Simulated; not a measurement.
# Si3N4 (P6_3/m): Mg_Si, q = 0

One charge state (0) of a substitutional impurity in Si3N4 (P6_3/m), run in a cell of 126 host atoms with 1 Si taken out and 1 Mg put in.

Program: an electronic-structure code. Level of theory: plane-wave PAW DFT, PBEsol; relaxation and single points of a defect supercell. Results are calculated unless marked as measured.

## 1. The starting structure

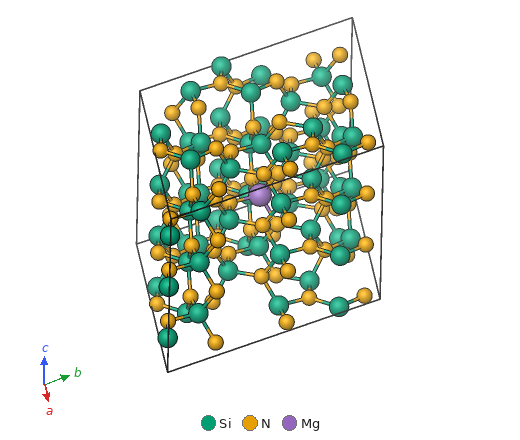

The starting structure, seen from a free direction (silicon teal, nitrogen orange, magnesium purple). Some periodic images of atoms are drawn too.

The cell holds 126 atoms: 53 Si, 72 N and 1 Mg. Cell: a = 13.206 Å, b = 13.206 Å, c = 8.731 Å, α = 90.0°, β = 90.0°, γ = 120.0°. It derives from Si3N4 (space group P6_3/m). Nearest the centre at fractional (0.353, 0.473, 0.583): Mg44 at 0.00 Å, N62 at 1.73 Å, N113 at 1.74 Å, N71 at 1.74 Å, N67 at 1.74 Å, Si86 at 2.91 Å, Si2 at 2.91 Å, Si56 at 3.00 Å.

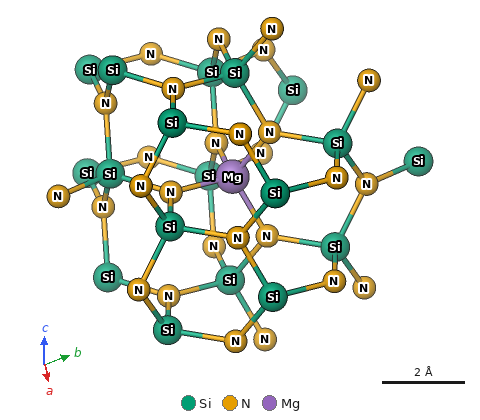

The atoms within 5 Å of the centre.

Screening for the image-charge correction: ε∞ = (4.29, 4.29, 4.37), ε0 = (8.29, 8.29, 8.25), from a response run on this crystal (DFPT, PBEsol) at that run's own cell.

The cell's shortest repeat is 8.7 Å.

Spin is on, and the cell's moment is fixed at 2 μB.

## 2. Relaxing the atoms, PBEsol

Random displacements of about 0.05 Å break the site symmetry at the start, so that the relaxation can reach a distorted minimum if there is one. Forces are taken at one point at (¼, ¼, ¼). The moment is locked at 2 μB to get this spin state; other moments, where tried, are runs of their own.

Input file q0_M2.relax/input.yaml:

```yaml
crystal:
  lattice:
    - [11.43668588, 6.60297367, 0.0]
    - [-11.43668588, 6.60297367, 0.0]
    - [0.0, 0.0, 8.73076733]
  atoms:
    - { symbol: Si, position: [0.01950046, 0.80655545, 0.25] }
    - { symbol: Si, position: [0.3528338, 0.47322211, 0.25] }
    - { symbol: Si, position: [0.68616713, 0.13988878, 0.25] }
    - { symbol: Si, position: [0.21294502, 0.01950046, 0.08333333] }
    - { symbol: Si, position: [0.54627835, 0.68616713, 0.08333333] }
    - { symbol: Si, position: [0.87961168, 0.3528338, 0.08333333] }
    - { symbol: Si, position: [0.13988878, 0.45372165, 0.08333333] }
    - { symbol: Si, position: [0.47322211, 0.12038832, 0.08333333] }
    - { symbol: Si, position: [0.80655545, 0.78705498, 0.08333333] }
    - { symbol: Si, position: [0.19344455, 0.21294502, 0.25] }
    - { symbol: Si, position: [0.52677789, 0.87961168, 0.25] }
    - { symbol: Si, position: [0.86011122, 0.54627835, 0.25] }
    - { symbol: Si, position: [0.12038832, 0.6471662, 0.25] }
    - { symbol: Si, position: [0.45372165, 0.31383287, 0.25] }
    - { symbol: Si, position: [0.78705498, 0.98049954, 0.25] }
    - { symbol: Si, position: [0.31383287, 0.86011122, 0.08333333] }
    - { symbol: Si, position: [0.6471662, 0.52677789, 0.08333333] }
    - { symbol: Si, position: [0.98049954, 0.19344455, 0.08333333] }
    - { symbol: "N", position: [0.0, 0.66666667, 0.25] }
    - { symbol: "N", position: [0.33333333, 0.33333333, 0.25] }
    - { symbol: "N", position: [0.66666667, 0.0, 0.25] }
    - { symbol: "N", position: [0.0, 0.33333333, 0.08333333] }
    - { symbol: "N", position: [0.33333333, 0.0, 0.08333333] }
    - { symbol: "N", position: [0.66666667, 0.66666667, 0.08333333] }
    - { symbol: "N", position: [0.21345843, 0.45653274, 0.25] }
    - { symbol: "N", position: [0.54679176, 0.12319941, 0.25] }
    - { symbol: "N", position: [0.8801251, 0.78986608, 0.25] }
    - { symbol: "N", position: [0.09025902, 0.8801251, 0.08333333] }
    - { symbol: "N", position: [0.42359235, 0.54679176, 0.08333333] }
    - { symbol: "N", position: [0.75692569, 0.21345843, 0.08333333] }
    - { symbol: "N", position: [0.12319941, 0.57640765, 0.08333333] }
    - { symbol: "N", position: [0.45653274, 0.24307431, 0.08333333] }
    - { symbol: "N", position: [0.78986608, 0.90974098, 0.08333333] }
    - { symbol: "N", position: [0.21013392, 0.09025902, 0.25] }
    - { symbol: "N", position: [0.54346726, 0.75692569, 0.25] }
    - { symbol: "N", position: [0.87680059, 0.42359235, 0.25] }
    - { symbol: "N", position: [0.1198749, 0.21013392, 0.08333333] }
    - { symbol: "N", position: [0.45320824, 0.87680059, 0.08333333] }
    - { symbol: "N", position: [0.78654157, 0.54346726, 0.08333333] }
    - { symbol: "N", position: [0.24307431, 0.78654157, 0.25] }
    - { symbol: "N", position: [0.57640765, 0.45320824, 0.25] }
    - { symbol: "N", position: [0.90974098, 0.1198749, 0.25] }
    - { symbol: Si, position: [0.01950046, 0.80655545, 0.58333333] }
    - { symbol: Mg, position: [0.3528338, 0.47322211, 0.58333333] }
    - { symbol: Si, position: [0.68616713, 0.13988878, 0.58333333] }
    - { symbol: Si, position: [0.21294502, 0.01950046, 0.41666667] }
    - { symbol: Si, position: [0.54627835, 0.68616713, 0.41666667] }
    - { symbol: Si, position: [0.87961168, 0.3528338, 0.41666667] }
    - { symbol: Si, position: [0.13988878, 0.45372165, 0.41666667] }
    - { symbol: Si, position: [0.47322211, 0.12038832, 0.41666667] }
    - { symbol: Si, position: [0.80655545, 0.78705498, 0.41666667] }
    - { symbol: Si, position: [0.19344455, 0.21294502, 0.58333333] }
    - { symbol: Si, position: [0.52677789, 0.87961168, 0.58333333] }
    - { symbol: Si, position: [0.86011122, 0.54627835, 0.58333333] }
    - { symbol: Si, position: [0.12038832, 0.6471662, 0.58333333] }
    - { symbol: Si, position: [0.45372165, 0.31383287, 0.58333333] }
    - { symbol: Si, position: [0.78705498, 0.98049954, 0.58333333] }
    - { symbol: Si, position: [0.31383287, 0.86011122, 0.41666667] }
    - { symbol: Si, position: [0.6471662, 0.52677789, 0.41666667] }
    - { symbol: Si, position: [0.98049954, 0.19344455, 0.41666667] }
    - { symbol: "N", position: [0.0, 0.66666667, 0.58333333] }
    - { symbol: "N", position: [0.33333333, 0.33333333, 0.58333333] }
    - { symbol: "N", position: [0.66666667, 0.0, 0.58333333] }
    - { symbol: "N", position: [0.0, 0.33333333, 0.41666667] }
    - { symbol: "N", position: [0.33333333, 0.0, 0.41666667] }
    - { symbol: "N", position: [0.66666667, 0.66666667, 0.41666667] }
    - { symbol: "N", position: [0.21345843, 0.45653274, 0.58333333] }
    - { symbol: "N", position: [0.54679176, 0.12319941, 0.58333333] }
    - { symbol: "N", position: [0.8801251, 0.78986608, 0.58333333] }
    - { symbol: "N", position: [0.09025902, 0.8801251, 0.41666667] }
    - { symbol: "N", position: [0.42359235, 0.54679176, 0.41666667] }
    - { symbol: "N", position: [0.75692569, 0.21345843, 0.41666667] }
    - { symbol: "N", position: [0.12319941, 0.57640765, 0.41666667] }
    - { symbol: "N", position: [0.45653274, 0.24307431, 0.41666667] }
    - { symbol: "N", position: [0.78986608, 0.90974098, 0.41666667] }
    - { symbol: "N", position: [0.21013392, 0.09025902, 0.58333333] }
    - { symbol: "N", position: [0.54346726, 0.75692569, 0.58333333] }
    - { symbol: "N", position: [0.87680059, 0.42359235, 0.58333333] }
    - { symbol: "N", position: [0.1198749, 0.21013392, 0.41666667] }
    - { symbol: "N", position: [0.45320824, 0.87680059, 0.41666667] }
    - { symbol: "N", position: [0.78654157, 0.54346726, 0.41666667] }
    - { symbol: "N", position: [0.24307431, 0.78654157, 0.58333333] }
    - { symbol: "N", position: [0.57640765, 0.45320824, 0.58333333] }
    - { symbol: "N", position: [0.90974098, 0.1198749, 0.58333333] }
    - { symbol: Si, position: [0.01950046, 0.80655545, 0.91666667] }
    - { symbol: Si, position: [0.3528338, 0.47322211, 0.91666667] }
    - { symbol: Si, position: [0.68616713, 0.13988878, 0.91666667] }
    - { symbol: Si, position: [0.21294502, 0.01950046, 0.75] }
    - { symbol: Si, position: [0.54627835, 0.68616713, 0.75] }
    - { symbol: Si, position: [0.87961168, 0.3528338, 0.75] }
    - { symbol: Si, position: [0.13988878, 0.45372165, 0.75] }
    - { symbol: Si, position: [0.47322211, 0.12038832, 0.75] }
    - { symbol: Si, position: [0.80655545, 0.78705498, 0.75] }
    - { symbol: Si, position: [0.19344455, 0.21294502, 0.91666667] }
    - { symbol: Si, position: [0.52677789, 0.87961168, 0.91666667] }
    - { symbol: Si, position: [0.86011122, 0.54627835, 0.91666667] }
    - { symbol: Si, position: [0.12038832, 0.6471662, 0.91666667] }
    - { symbol: Si, position: [0.45372165, 0.31383287, 0.91666667] }
    - { symbol: Si, position: [0.78705498, 0.98049954, 0.91666667] }
    - { symbol: Si, position: [0.31383287, 0.86011122, 0.75] }
    - { symbol: Si, position: [0.6471662, 0.52677789, 0.75] }
    - { symbol: Si, position: [0.98049954, 0.19344455, 0.75] }
    - { symbol: "N", position: [0.0, 0.66666667, 0.91666667] }
    - { symbol: "N", position: [0.33333333, 0.33333333, 0.91666667] }
    - { symbol: "N", position: [0.66666667, 0.0, 0.91666667] }
    - { symbol: "N", position: [0.0, 0.33333333, 0.75] }
    - { symbol: "N", position: [0.33333333, 0.0, 0.75] }
    - { symbol: "N", position: [0.66666667, 0.66666667, 0.75] }
    - { symbol: "N", position: [0.21345843, 0.45653274, 0.91666667] }
    - { symbol: "N", position: [0.54679176, 0.12319941, 0.91666667] }
    - { symbol: "N", position: [0.8801251, 0.78986608, 0.91666667] }
    - { symbol: "N", position: [0.09025902, 0.8801251, 0.75] }
    - { symbol: "N", position: [0.42359235, 0.54679176, 0.75] }
    - { symbol: "N", position: [0.75692569, 0.21345843, 0.75] }
    - { symbol: "N", position: [0.12319941, 0.57640765, 0.75] }
    - { symbol: "N", position: [0.45653274, 0.24307431, 0.75] }
    - { symbol: "N", position: [0.78986608, 0.90974098, 0.75] }
    - { symbol: "N", position: [0.21013392, 0.09025902, 0.91666667] }
    - { symbol: "N", position: [0.54346726, 0.75692569, 0.91666667] }
    - { symbol: "N", position: [0.87680059, 0.42359235, 0.91666667] }
    - { symbol: "N", position: [0.1198749, 0.21013392, 0.75] }
    - { symbol: "N", position: [0.45320824, 0.87680059, 0.75] }
    - { symbol: "N", position: [0.78654157, 0.54346726, 0.75] }
    - { symbol: "N", position: [0.24307431, 0.78654157, 0.91666667] }
    - { symbol: "N", position: [0.57640765, 0.45320824, 0.91666667] }
    - { symbol: "N", position: [0.90974098, 0.1198749, 0.91666667] }
  host:
    repeats: [1, 1, 3]
    atoms:
      - { symbol: Si, position: [0.01950046, 0.80655545, 0.75] }
      - { symbol: Si, position: [0.3528338, 0.47322211, 0.75] }
      # ... 40 more atoms of the perfect host
basis:
  ecutwfc: 420
  xc_grid: 2
hamiltonian:
  xc: pbesol
  pseudopotentials: { kind: paw, paw: { folder: soft_1 }, xc_functional: pbe }
kpoints:
  mp_grid: { grid: [1, 1, 1], shift: [0.25, 0.25, 0.25] }
magnetization:
  spin_polarized: true
  initial_magnetization: 2
  spin_locking: { lock_magnetization: hard }
scf:
  occupations: { method: fixed }
  max_iter: 100
output:
  forces: true
  charged_corrections:
    epsilon: [4.29, 4.29, 4.37]
    static_epsilon: [8.29, 8.29, 8.25]
    defect_position: [0.352834, 0.473222, 0.583333]
relax:
  f_tol: 0.02
  max_steps: 80
  random_displacement: { amplitude: 0.05, seed: 2772 }
checkpoint:
  write: "../q0_M2.relax.run"
  compress: false
  write_wavefunctions: true
  write_every: 100000
```

Started as:

```
> dft run input.yaml --threads 4 --pin off --max-ram 15073MiB --backend cpu --events-out ev --progress --plain --runs-dir out
```

Numbers of over 12 decimals in the logs are rounded to 6 here.

The program printed:

```text
[... repeated set-up lines and file paths are left out, and long positions are rounded to six places ...]
Engine: dft, aarch64-unknown-linux-gnu
Pseudopotentials: kind: paw
Pseudopotential: Si, paw, valence charge 4, recommended cutoff 420 eV (normal), soft_1/Si.paw
Pseudopotential: N, paw, valence charge 5, recommended cutoff 420 eV (normal), soft_1/N.paw
Pseudopotential: Mg, paw, valence charge 10, recommended cutoff 420 eV (normal), soft_1/Mg.paw
Functional definition: PBEsol
  exchange = pbesol_x
  correlation = pbesol_c
Crystal: 126 atoms, lattice volume = 1318.628 Å³
Basis set: ecut = 420 eV, 25805 PW (Γ), exchange–correlation on 180×180×120 points (8 copies of the dense FFT grid, shifted against one another)
Bands: 418, of which v1, the nominal top of the filled ones, is band 291 counted from 1 (290 counted from 0)
Symmetry: 1 space group operations
k-points: 1
Non-local potential: Si, projectors of the file, l = 0: 2, l = 1: 2, l = 2: 1
Non-local potential: N, projectors of the file, l = 0: 2, l = 1: 2, l = 2: 1
Non-local potential: Mg, projectors of the file, l = 0: 3, l = 1: 2, l = 2: 1
PAW form: soft (Blöchl's): semilocal exchange-correlation on the pseudo side does not see the compensation charge
PAW frozen core: Si, regenerated for the run's functional, and the local potential with it (the file was generated under x = pbe(κ = 0.804, μ = 0.219515), c = pbe(β = 0.066725))
PAW frozen core: N, regenerated for the run's functional, and the local potential with it (the file was generated under x = pbe(κ = 0.804, μ = 0.219515), c = pbe(β = 0.066725))
PAW frozen core: Mg, regenerated for the run's functional, and the local potential with it (the file was generated under x = pbe(κ = 0.804, μ = 0.219515), c = pbe(β = 0.066725))
PAW one-centre angular grid: Si, 110 points (default); XC on 64 Gauss nodes
PAW one-centre angular grid: N, 110 points (default); XC on 64 Gauss nodes
PAW one-centre angular grid: Mg, 110 points (default); XC on 64 Gauss nodes
Initial density: superposition of atomic densities (chi_scale 0.1, normalization cell, long waves kept (reshape's long-wave potential 0.27 eV rms))
Starting moments: Σ|m| = 2 μB on 126 of 126 sites
Initial wavefunctions: pseudopotential atomic-orbital guess
Functional: x = pbesol(κ = 0.804, μ = 0.123457), c = pbesol(β = 0.046)
SCF iter   1: F=—  HF=-62343.113433 eV  |F-HF|=—  |Δ(HF+E_count)|=         —  Δρ=7.44e-2 (↑7.44e-2 ↓7.34e-2)  dr2=3.21e2  dr2_m=1.48e-1  M=2.000 μB ∫|m|=2.014 μB  β_m=0.30  ethr=3.10e-3  ⟨swp⟩=6.0  Hψ=3296  notcnv=0  defer=248
preconditioner: auto → Resta (q_TF=auto, 2.381 Å⁻¹)  ε∞=3.6  [insulator: Δε(μ)=0.059 eV  Ē_g=15.317 eV  n_scr=282 (ndim 8)  ℏωp=24.5 eV  f_vac=0.010  ε∞_Penn≈3.6]
spin=Collinear: Resta preconditioning applied to the charge; magnetization (m = ρ↑ − ρ↓) channel mixes plain (no charge-response kernel on spin).
SCF iter   2: F=—  HF=-62267.086452 eV  |F-HF|=—  |Δ(HF+E_count)|=    7.60e1  Δρ=3.85e-2 (↑3.85e-2 ↓3.79e-2)  dr2=8.25e1  dr2_m=1.28e-1  M=2.000 μB ∫|m|=2.198 μB  β_m=0.44  ethr=3.10e-3  ⟨swp⟩=3.5  Hψ=1438  notcnv=0  defer=247
SCF iter   3: F=—  HF=-62244.542254 eV  |F-HF|=—  |Δ(HF+E_count)|=    2.25e1  Δρ=1.67e-2 (↑1.45e-2 ↓1.67e-2)  dr2=7.68e0  dr2_m=1.73e-1  M=2.000 μB ∫|m|=2.500 μB  β_m=0.57  ethr=3.10e-3  ⟨swp⟩=3.5  Hψ=1190  notcnv=0  defer=250
SCF iter   4: F=—  HF=-62243.891782 eV  |F-HF|=—  |Δ(HF+E_count)|=   6.50e-1  Δρ=1.09e-2 (↑6.91e-3 ↓1.09e-2)  dr2=4.01e0  dr2_m=1.66e-1  M=2.000 μB ∫|m|=2.222 μB  β_m=0.59  ethr=1.32e-3  ⟨swp⟩=3.0  Hψ=1298  notcnv=0  defer=250
SCF iter   5: F=—  HF=-62243.444204 eV  |F-HF|=—  |Δ(HF+E_count)|=   4.48e-1  Δρ=4.14e-3 (↑2.40e-3 ↓4.14e-3)  dr2=6.90e-1  dr2_m=2.42e-2  M=2.000 μB ∫|m|=2.193 μB  β_m=0.52  ethr=6.88e-4  ⟨swp⟩=3.0  Hψ=1041  notcnv=0  defer=250
[...]
relax step   4: F+E_penalty+E_count = -62249.73194649 eV  Δ(F+E_penalty+E_count) = -3.740e-2 eV  max|allowed force component| = 4.710e-1 eV/Å  Δτ_max = 0.1802 Å  (11 SCF iters, dr2 threshold 2.38e-5 eV, accepted)
[...]
relax step   6: F+E_penalty+E_count = -62249.82745714 eV  Δ(F+E_penalty+E_count) = -1.127e-3 eV  max|allowed force component| = 9.654e-2 eV/Å  Δτ_max = 0.0159 Å  (11 SCF iters, accepted)
[...]
relax step   8: F+E_penalty+E_count = -62249.82894152 eV  Δ(F+E_penalty+E_count) = -2.908e-4 eV  max|allowed force component| = 3.757e-3 eV/Å  Δτ_max = 0.0043 Å  (8 SCF iters, accepted)
NSCF: frozen V_eff on 1 k-points
[...]
SCF converged after 8 iterations
Stability checked in part: among states of this total moment the steps that led to this state did not find it unstable. No probe was made; neither looks for a lower state of another moment (fixed_total_moment; see scf.lower_state_search)
Magnetization: 2.0000 μB (292.0000 up, 290.0000 down)
Absolute magnetization: 2.1528 μB (∫|ρ↑−ρ↓|, with the PAW one-centre terms)
Spin contamination: 0.0032 ħ² per cell (⟨S²⟩ above its minimum at these occupations)
Per-site moments (μB) at R_I (Å): [(-3.195363452617634e-5, 0.712517), (-0.000156971, 0.684494), (3.672182795136253e-5, 0.711115), [... 123 left out ...]
Free energy (F): -62249.828942 eV
Harris-Foulkes:  -62249.828942 eV  (|F-HF|=4.69e-9)
Internal energy: -62249.828942 eV  (E = F + TS)
E sigma→0 (E₀):  -62249.828942 eV
Fermi energy:    7.860031 (↑ 7.860031, ↓ 7.836757) eV
--- Per-component energies (eV) ---
  E_band       = 158.046454
  E_kinetic    = 11985.809898
  E_local      = -20106.601120  (includes V_loc(G=0)·N_el)
  E_nonlocal   = 3852.087606
  E_hartree    = 7091.223726
  E_xc         = -7346.710587
  E_vxc        = -8120.659592  (∫ρ·V_xc dr)
  E_paw        = -35585.815821  (= ΣΔE_a)
  E_vpaw       = -1635.101733  (= ΣTr[D̂ρ^β])
  E_aug_tail   = 0.064452  (compensation charges beyond the density's cutoff)
  E_ewald      = -22143.641789
  E_core_change = 3.754694  (= ΣΔE_core)
  E_smearing   = -0.000000  (= −TS)
  E_closure    = 0.000000  (closes the sum)
  Σ components = -62249.828942   (vs F -62249.828942, Δ=0.00e0)
--- Forces (eV/Å), atoms counted from 1 ---
  atom   1  Si    -0.00115979     0.00045158     0.00003332
  atom   2  Si     0.00198249    -0.00264004     0.00317632
  [... 41 atoms left out ...]
  atom  44  Mg     0.00073698     0.00096670    -0.00037489
  [... 2 atoms left out ...]
  atom  47  Si     0.00026514    -0.00015736     0.00236444
  [... 4 atoms left out ...]
  atom  52  Si     0.00312795     0.00132531    -0.00048974
  [... 3 atoms left out ...]
  atom  56  Si     0.00143850    -0.00234150    -0.00086196
  [... 5 atoms left out ...]
  atom  62  N     -0.00188527    -0.00118347     0.00165550
  [... 4 atoms left out ...]
  atom  67  N     -0.00115914    -0.00093192     0.00031778
  [... 3 atoms left out ...]
  atom  71  N     -0.00039722    -0.00248853    -0.00375666
  [... 14 atoms left out ...]
  atom  86  Si     0.00081991    -0.00343831    -0.00233863
  [... 26 atoms left out ...]
  atom 113  N      0.00018129    -0.00078090     0.00267039
  [... 13 atoms left out ...]
  max |Σ_I F_I| component: 7.49e-5 eV/Å
--- Band table (eV) ---
  k-point 0 ↑: bands = ["-63.7312", "-30.7021", "-30.6957", "-30.6926", [... 410 left out ...] "17.1758", "17.1866", "17.2054", "17.2283"]
  k-point 0 ↓: bands = ["-63.7329", "-30.7040", "-30.6974", "-30.6947", [... 410 left out ...] "17.1874", "17.1986", "17.2158", "17.2374"]
--- Relaxed structure (8 steps of the walk, 8 accepted, 0 SCFs on fresh bases) ---
  F+E_penalty+E_count = -62249.82894152 eV   max|allowed force component| = 3.757e-3 eV/Å
  atoms:
    - { symbol: Si, position: [0.018941, 0.805687, 0.248876] }
    - { symbol: Si, position: [0.353627, 0.476897, 0.249921] }
    [... 41 atoms left out ...]
    - { symbol: Mg, position: [0.357496, 0.475925, 0.583152] }
    [... 2 atoms left out ...]
    - { symbol: Si, position: [0.549682, 0.689072, 0.413079] }
    [... 4 atoms left out ...]
    - { symbol: Si, position: [0.188917, 0.204417, 0.583442] }
    [... 3 atoms left out ...]
    - { symbol: Si, position: [0.456851, 0.311282, 0.583419] }
    [... 5 atoms left out ...]
    - { symbol: N, position: [0.330189, 0.315434, 0.583530] }
    [... 4 atoms left out ...]
    - { symbol: N, position: [0.199586, 0.452929, 0.583327] }
    [... 3 atoms left out ...]
    - { symbol: N, position: [0.434996, 0.554145, 0.397242] }
    [... 14 atoms left out ...]
    - { symbol: Si, position: [0.353543, 0.476853, 0.916651] }
    [... 26 atoms left out ...]
    - { symbol: N, position: [0.434987, 0.554056, 0.769236] }
    [... 13 atoms left out ...]
```

The job ended after 12 min (4 threads of Arm Neoverse V1, shared host; peak memory 5.6 GiB).

(Continued in part 2 of 2.)

[Logs are printed without paths, hosts, clocks, repeated set-up lines and the standing remarks that a program may print on its own settings, such as how far it seeks lower states.]

[Hosts, paths, dates, database ids (printed as entryN), source tags and the programs' standing remarks are cut or masked in the printed files.]

[A defect's name tells the site on which it was built; relaxed atoms can leave that site.]

[For some hosts the program warned that the k-mesh of the response run may be too coarse for force constants and the static dielectric constant; such warnings are not shown here.]
